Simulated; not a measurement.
# Formation energy of V_Br(1) in Li₆MgBr₈

A Br vacancy (V_Br(1)) in Li₆MgBr₈ (Fm3̄m), in a supercell of 60 atoms, by LDA, at geometries from PBEsol. The number in brackets tells inequivalent sites apart, in the order of the run's input. Formation energies are given with chemical potentials of the pure elements. For Br this is the Br-rich limit, where the defect costs the most; other conditions shift all charge states alike. The solid line is the lowest formation energy, dotted lines continue each charge state, and the slope is the charge.

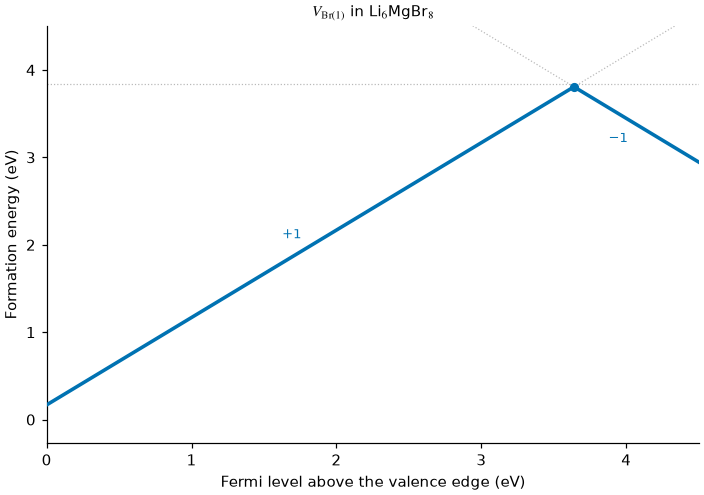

From the valence edge to the conduction edge the lowest charge state goes +1 → −1. The transition level is ε(+1/−1) = 3.64 eV, counted from the valence edge. 0 is never the lowest state: the defect goes from +1 straight to −1, which is called negative-U behaviour.

Charge states from +1 to −1 were run. Charged states carry corrections for the periodic images and the potential's zero, of up to 0.35 eV. The gap of 4.51 eV is that of LDA, which is as a rule too small; with a hybrid functional levels can move by an eV or more too. The host's structure is taken as given; whether Li₆MgBr₈ has it at room conditions isn't tested.

Unless a measurement is named, the values are calculated.

Wall times in the study that this comes from, which may hold more runs than are used here, all on 4 threads of Arm Neoverse V2, shared host:

| run | level | formula | atoms | charge | k-mesh | cutoff | wall time |
| --- | --- | --- | --- | --- | --- | --- | --- |
| SCF | LDA | Li24Mg4Br31 | 59 | -1 | 1×1×1 | 420 eV | 9.5 s |
| SCF and fields at the nuclei | LDA, spin-polarised | Li24Mg4Br31 | 59 | 0 | 1×1×1 | 420 eV | 24 s |
| SCF | LDA | Li24Mg4Br31 | 59 | +1 | 1×1×1 | 420 eV | 9.6 s |
| SCF | LDA | Li6MgBr8 | 60 | 0 | 1×1×1 | 420 eV | 12 s |
| place-levels (post-processing) | LDA | Li24Mg4Br31 | 59 | 0 | – | – | 0.25 s |

Each time is that of one step. Some steps read the files of earlier runs, which need not all be listed here.
